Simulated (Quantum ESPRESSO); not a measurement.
**Workfunction calculation, with input and output: Ta (part 1 of 3)**

System: Ta (slab, 5 atoms in the cell).
Method: Kohn-Sham DFT of a periodic cell, PBE, PseudoDojo 0.4.1 SR PBE standard, no spin polarisation (Quantum ESPRESSO 7.5).

The structure derives from an entry of the Crystallography Open Database.

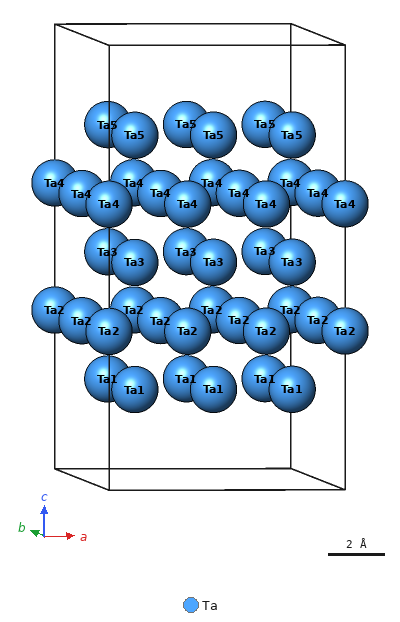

Figure 1. The structure (spheres-only view of the 3 × 2 repeat of the cell, with the vacuum cut short, seen slightly off an axis; atoms are numbered from 1 in the order of the input). An atom can appear more than once, as a periodic image.

## Results in brief

```tsv
quantity	value
outcome	converged
electrons treated	65
free energy	−8855.4697 eV
work function, top face	4.82 eV
work function, bottom face	4.82 eV
Fermi energy	6.526 eV
gap on the k-point mesh	none (metallic)
work function (upper face)	4.82 eV
largest force (length of the vector)	0.487 eV/Å
hardware	2 threads of Arm Neoverse V2, 24 GiB of memory available, shared host
wall time	6.4 min (CPU time 12 min)
peak memory	0.62 GiB
```

## Remarks

The settings depart from the standard set-up of this series, which can bear on the numbers. Notes on the run: negative rho. Spin–orbit coupling is left out, which matters for Ta.

## Input
```
&CONTROL
  calculation = 'scf'
  prefix = 'pwscf'
  outdir = './tmp'
  pseudo_dir = './pseudo'
  tprnfor = .true.
  disk_io = 'low'
/
&SYSTEM
  ibrav = 0
  celldm(1) = 8
  nat = 5
  ntyp = 1
  ecutwfc = 58
  nbnd = 43
  occupations = 'smearing'
  smearing = 'mp'
  degauss = 0.02204959
/
&ELECTRONS
  conv_thr = 5d-09
  electron_maxstep = 150
  mixing_beta = 0.3
  mixing_mode = 'local-TF'
/
ATOMIC_SPECIES
Ta   180.9479 Ta.upf
CELL_PARAMETERS alat
  0.6756009136906   0.0000000000000  -0.0000000000000
 -0.2252003045635   0.6369626499286   0.0000000000000
  0.0000000000000   0.0000000000000   5.7497398280733
ATOMIC_POSITIONS crystal
Ta     0.5000000000    0.5000000000    0.3081214620
Ta     0.0000000000    0.0000000000    0.4040607310
Ta     0.5000000000    0.5000000000    0.5000000000
Ta     0.0000000000    0.0000000000    0.5959392690
Ta     0.5000000000    0.5000000000    0.6918785380
K_POINTS automatic
10 10 1 0 0 0
```

## File pp_density.in
```
&INPUTPP
  prefix = 'pwscf'
  outdir = './tmp'
  filplot = 'density.dat'
  plot_num = 0
/
&PLOT
  nfile = 1
  filepp(1) = 'density.dat'
  iflag = 3
  output_format = 6
  fileout = 'density.cube'
/
```

## File pp_potential.in
```
&INPUTPP
  prefix = 'pwscf'
  outdir = './tmp'
  filplot = 'potential.dat'
  plot_num = 11
/
&PLOT
  nfile = 1
  filepp(1) = 'potential.dat'
  iflag = 3
  output_format = 6
  fileout = 'potential.cube'
/
```

## File pp_elf.in
```
&INPUTPP
  prefix = 'pwscf'
  outdir = './tmp'
  filplot = 'elf.dat'
  plot_num = 8
/
&PLOT
  nfile = 1
  filepp(1) = 'elf.dat'
  iflag = 3
  output_format = 6
  fileout = 'elf.cube'
/
```

Run as:
```bash
OMP_NUM_THREADS=1 mpirun -n 2 pw.x -nk 2 -in pw.in > pw.out
OMP_NUM_THREADS=1 mpirun -n 1 pp.x -in pp_density.in > pp_density.out
OMP_NUM_THREADS=1 mpirun -n 1 pp.x -in pp_potential.in > pp_potential.out
OMP_NUM_THREADS=1 mpirun -n 1 pp.x -in pp_elf.in > pp_elf.out
```

## The program's output
```
This program is part of the open-source Quantum ESPRESSO suite
     for quantum simulation of materials; please cite
         "P. Giannozzi et al., J. Phys.:Condens. Matter 21 395502 (2009);
         "P. Giannozzi et al., J. Phys.:Condens. Matter 29 465901 (2017);
         "P. Giannozzi et al., J. Chem. Phys. 152 154105 (2020);
          URL
     in publications or presentations arising from this work. More details at

     Message from routine setup:
     using ibrav=0 with symmetry is DISCOURAGED, use correct ibrav instead

     K-points division:     npool     =       2
     Subspace diagonalization in iterative solution of the eigenvalue problem:
     a serial algorithm will be used

     G-vector sticks info
     --------------------
     sticks:   dense  smooth     PW     G-vecs:    dense   smooth      PW
     Sum         507     507    165                75401    75401   13747

     Using Slab Decomposition

     bravais-lattice index     =            0
     lattice parameter (alat)  =       8.0000  a.u.
     unit-cell volume          =    1266.8417 (a.u.)^3
     number of atoms/cell      =            5
     number of atomic types    =            1
     number of electrons       =        65.00
     number of Kohn-Sham states=           43
     kinetic-energy cutoff     =      58.0000  Ry
     charge density cutoff     =     232.0000  Ry
     scf convergence threshold =      5.0E-09
     mixing beta               =       0.3000
     number of iterations used =            8  local-TF  mixing
     Exchange-correlation= PBE
                           (   1   4   3   4   0   0   0)

     celldm(1)=   8.000000  celldm(2)=   0.000000  celldm(3)=   0.000000
     celldm(4)=   0.000000  celldm(5)=   0.000000  celldm(6)=   0.000000

     crystal axes: (cart. coord. in units of alat)
               a(1) = (   0.675601   0.000000  -0.000000 )
               a(2) = (  -0.225200   0.636963   0.000000 )
               a(3) = (   0.000000   0.000000   5.749740 )

     reciprocal axes: (cart. coord. in units 2 pi/alat)
               b(1) = (  1.480164  0.523317 -0.000000 )
               b(2) = ( -0.000000  1.569951  0.000000 )
               b(3) = (  0.000000  0.000000  0.173921 )

     PseudoPot. # 1 for Ta read from file:
     Ta.upf
     Pseudo is Norm-conserving + core correction, Zval = 13.0
     Generated using ONCVPSP code by D. R. Hamann
     Using radial grid of 1450 points,  8 beta functions with:
                l(1) =   0
                l(2) =   0
                l(3) =   1
                l(4) =   1
                l(5) =   2
                l(6) =   2
                l(7) =   3
                l(8) =   3

     atomic species   valence    mass     pseudopotential
     Ta               13.00   180.94790     Ta( 1.00)

      4 Sym. Ops., with inversion, found

   Cartesian axes

     site n.     atom                  positions (alat units)
         1        Ta     tau(   1) = (   0.2252003   0.3184813   1.7716182  )
         2        Ta     tau(   2) = (   0.0000000   0.0000000   2.3232441  )
         3        Ta     tau(   3) = (   0.2252003   0.3184813   2.8748699  )
         4        Ta     tau(   4) = (   0.0000000   0.0000000   3.4264958  )
         5        Ta     tau(   5) = (   0.2252003   0.3184813   3.9781216  )

     number of k points=    52  Methfessel-Paxton smearing, width (Ry)=  0.0220
                       cart. coord. in units 2pi/alat
        k(    1) = (   0.0000000   0.0000000   0.0000000), wk =   0.0200000
        k(    2) = (   0.0000000   0.1569951   0.0000000), wk =   0.0400000
        k(    3) = (   0.0000000   0.3139902   0.0000000), wk =   0.0400000
        k(    4) = (   0.0000000   0.4709852   0.0000000), wk =   0.0400000
        k(    5) = (   0.0000000   0.6279803   0.0000000), wk =   0.0400000
        k(    6) = (   0.0000000  -0.7849754   0.0000000), wk =   0.0200000
        k(    7) = (   0.1480164   0.0523317   0.0000000), wk =   0.0400000
        k(    8) = (   0.1480164   0.2093268   0.0000000), wk =   0.0400000
        k(    9) = (   0.1480164   0.3663218   0.0000000), wk =   0.0400000
        k(   10) = (   0.1480164   0.5233169   0.0000000), wk =   0.0400000
        k(   11) = (   0.1480164   0.6803120   0.0000000), wk =   0.0400000
        k(   12) = (   0.1480164  -0.7326437   0.0000000), wk =   0.0400000
        k(   13) = (   0.1480164  -0.5756486   0.0000000), wk =   0.0400000
        k(   14) = (   0.1480164  -0.4186535   0.0000000), wk =   0.0400000
        k(   15) = (   0.1480164  -0.2616585   0.0000000), wk =   0.0400000
        k(   16) = (   0.1480164  -0.1046634   0.0000000), wk =   0.0400000
        k(   17) = (   0.2960328   0.1046634   0.0000000), wk =   0.0400000
        k(   18) = (   0.2960328   0.2616585   0.0000000), wk =   0.0400000
        k(   19) = (   0.2960328   0.4186535   0.0000000), wk =   0.0400000
        k(   20) = (   0.2960328   0.5756486   0.0000000), wk =   0.0400000
        k(   21) = (   0.2960328   0.7326437   0.0000000), wk =   0.0400000
        k(   22) = (   0.2960328  -0.6803120   0.0000000), wk =   0.0400000
        k(   23) = (   0.2960328  -0.5233169   0.0000000), wk =   0.0400000
        k(   24) = (   0.2960328  -0.3663218   0.0000000), wk =   0.0400000
        k(   25) = (   0.2960328  -0.2093268   0.0000000), wk =   0.0400000
        k(   26) = (   0.2960328  -0.0523317   0.0000000), wk =   0.0400000
        k(   27) = (   0.4440491   0.1569951   0.0000000), wk =   0.0400000
        k(   28) = (   0.4440491   0.3139902   0.0000000), wk =   0.0400000
        k(   29) = (   0.4440491   0.4709852   0.0000000), wk =   0.0400000
        k(   30) = (   0.4440491   0.6279803   0.0000000), wk =   0.0400000
        k(   31) = (   0.4440491   0.7849754   0.0000000), wk =   0.0400000
        k(   32) = (   0.4440491  -0.6279803   0.0000000), wk =   0.0400000
        k(   33) = (   0.4440491  -0.4709852   0.0000000), wk =   0.0400000
        k(   34) = (   0.4440491  -0.3139902   0.0000000), wk =   0.0400000
        k(   35) = (   0.4440491  -0.1569951   0.0000000), wk =   0.0400000
        k(   36) = (   0.4440491  -0.0000000   0.0000000), wk =   0.0400000
        k(   37) = (   0.5920655   0.2093268   0.0000000), wk =   0.0400000
        k(   38) = (   0.5920655   0.3663218   0.0000000), wk =   0.0400000
        k(   39) = (   0.5920655   0.5233169   0.0000000), wk =   0.0400000
        k(   40) = (   0.5920655   0.6803120   0.0000000), wk =   0.0400000
        k(   41) = (   0.5920655   0.8373071   0.0000000), wk =   0.0400000
        k(   42) = (   0.5920655  -0.5756486   0.0000000), wk =   0.0400000
        k(   43) = (   0.5920655  -0.4186535   0.0000000), wk =   0.0400000
        k(   44) = (   0.5920655  -0.2616585   0.0000000), wk =   0.0400000
        k(   45) = (   0.5920655  -0.1046634   0.0000000), wk =   0.0400000
        k(   46) = (   0.5920655   0.0523317   0.0000000), wk =   0.0400000
        k(   47) = (  -0.7400819  -0.2616585   0.0000000), wk =   0.0200000
        k(   48) = (  -0.7400819  -0.1046634   0.0000000), wk =   0.0400000
        k(   49) = (  -0.7400819   0.0523317   0.0000000), wk =   0.0400000
        k(   50) = (  -0.7400819   0.2093268   0.0000000), wk =   0.0400000
        k(   51) = (  -0.7400819   0.3663218   0.0000000), wk =   0.0400000
        k(   52) = (  -0.7400819  -1.0466338   0.0000000), wk =   0.0200000

     Dense  grid:    75401 G-vectors     FFT dimensions: (  27,  27, 225)

     Initial potential from superposition of free atoms

     starting charge      64.9954, renormalised to      65.0000

     negative rho (up, down):  4.308E-05 0.000E+00
     Starting wfcs are   50 randomized atomic wfcs

     Self-consistent Calculation

     iteration #  1     ecut=    58.00 Ry     beta= 0.30
     Davidson diagonalization with overlap
     ethr =  1.00E-02,  avg # of iterations =  2.9

     total energy              =    -650.93589942 Ry
     estimated scf accuracy    <       5.49748929 Ry

     iteration #  2     ecut=    58.00 Ry     beta= 0.30
     Davidson diagonalization with overlap
     ethr =  8.46E-03,  avg # of iterations =  1.0

     total energy              =    -650.80647556 Ry
     estimated scf accuracy    <       2.19035890 Ry

     iteration #  3     ecut=    58.00 Ry     beta= 0.30
     Davidson diagonalization with overlap
     ethr =  3.37E-03,  avg # of iterations =  1.1

     total energy              =    -650.85435640 Ry
     estimated scf accuracy    <       0.23639515 Ry

     iteration #  4     ecut=    58.00 Ry     beta= 0.30
     Davidson diagonalization with overlap
     ethr =  3.64E-04,  avg # of iterations =  1.8

     total energy              =    -650.87625044 Ry
     estimated scf accuracy    <       1.20689813 Ry

     iteration #  5     ecut=    58.00 Ry     beta= 0.30
     Davidson diagonalization with overlap
     ethr =  3.64E-04,  avg # of iterations =  1.0

     total energy              =    -650.86586444 Ry
     estimated scf accuracy    <       0.52729301 Ry

     iteration #  6     ecut=    58.00 Ry     beta= 0.30
     Davidson diagonalization with overlap
     ethr =  3.64E-04,  avg # of iterations =  1.0

     total energy              =    -650.86240912 Ry
     estimated scf accuracy    <       0.11354729 Ry

     iteration #  7     ecut=    58.00 Ry     beta= 0.30
     Davidson diagonalization with overlap
     ethr =  1.75E-04,  avg # of iterations =  2.3

     total energy              =    -650.86509815 Ry
     estimated scf accuracy    <       0.00583351 Ry

     iteration #  8     ecut=    58.00 Ry     beta= 0.30
     Davidson diagonalization with overlap
     c_bands:  2 eigenvalues not converged
     c_bands:  2 eigenvalues not converged
     ethr =  8.97E-06,  avg # of iterations = 10.4

     total energy              =    -650.86443719 Ry
     estimated scf accuracy    <       0.01260610 Ry

     iteration #  9     ecut=    58.00 Ry     beta= 0.30
     Davidson diagonalization with overlap
     ethr =  8.97E-06,  avg # of iterations =  2.1

     negative rho (up, down):  4.889E-03 0.000E+00

     total energy              =    -650.86560639 Ry
     estimated scf accuracy    <       0.02035316 Ry

     iteration # 10     ecut=    58.00 Ry     beta= 0.30
     Davidson diagonalization with overlap
     ethr =  8.97E-06,  avg # of iterations =  2.4

     negative rho (up, down):  6.229E-04 0.000E+00

     total energy              =    -650.86342654 Ry
     estimated scf accuracy    <       0.05712973 Ry

     iteration # 11     ecut=    58.00 Ry     beta= 0.30
     Davidson diagonalization with overlap
     ethr =  8.97E-06,  avg # of iterations =  1.3

     negative rho (up, down):  3.111E-03 0.000E+00

     total energy              =    -650.86494448 Ry
     estimated scf accuracy    <       0.00050545 Ry

     iteration # 12     ecut=    58.00 Ry     beta= 0.30
     Davidson diagonalization with overlap
     c_bands:  1 eigenvalues not converged
     ethr =  7.78E-07,  avg # of iterations =  3.7

     negative rho (up, down):  1.716E-03 0.000E+00

     total energy              =    -650.86500486 Ry
     estimated scf accuracy    <       0.00003571 Ry

     iteration # 13     ecut=    58.00 Ry     beta= 0.30
     Davidson diagonalization with overlap
     ethr =  5.49E-08,  avg # of iterations =  3.1

     negative rho (up, down):  8.728E-05 0.000E+00

     total energy              =    -650.86501358 Ry
     estimated scf accuracy    <       0.00003588 Ry

     iteration # 14     ecut=    58.00 Ry     beta= 0.30
     Davidson diagonalization with overlap
     ethr =  5.49E-08,  avg # of iterations =  1.9

     negative rho (up, down):  1.315E-06 0.000E+00

     total energy              =    -650.86501854 Ry
     estimated scf accuracy    <       0.00000465 Ry

     iteration # 15     ecut=    58.00 Ry     beta= 0.30
     Davidson diagonalization with overlap
     ethr =  7.16E-09,  avg # of iterations =  2.6

     total energy              =    -650.86502040 Ry
     estimated scf accuracy    <       0.00000080 Ry

     iteration # 16     ecut=    58.00 Ry     beta= 0.30
     Davidson diagonalization with overlap
     ethr =  1.23E-09,  avg # of iterations =  3.7

     total energy              =    -650.86502062 Ry
     estimated scf accuracy    <       0.00000015 Ry

     iteration # 17     ecut=    58.00 Ry     beta= 0.30
     Davidson diagonalization with overlap
     ethr =  2.24E-10,  avg # of iterations =  3.7

     negative rho (up, down):  6.015E-06 0.000E+00

     total energy              =    -650.86502071 Ry
     estimated scf accuracy    <       0.00000009 Ry

     iteration # 18     ecut=    58.00 Ry     beta= 0.30
     Davidson diagonalization with overlap
     ethr =  1.34E-10,  avg # of iterations =  1.7

     negative rho (up, down):  2.187E-06 0.000E+00

     total energy              =    -650.86502069 Ry
     estimated scf accuracy    <          5.7E-09 Ry
```
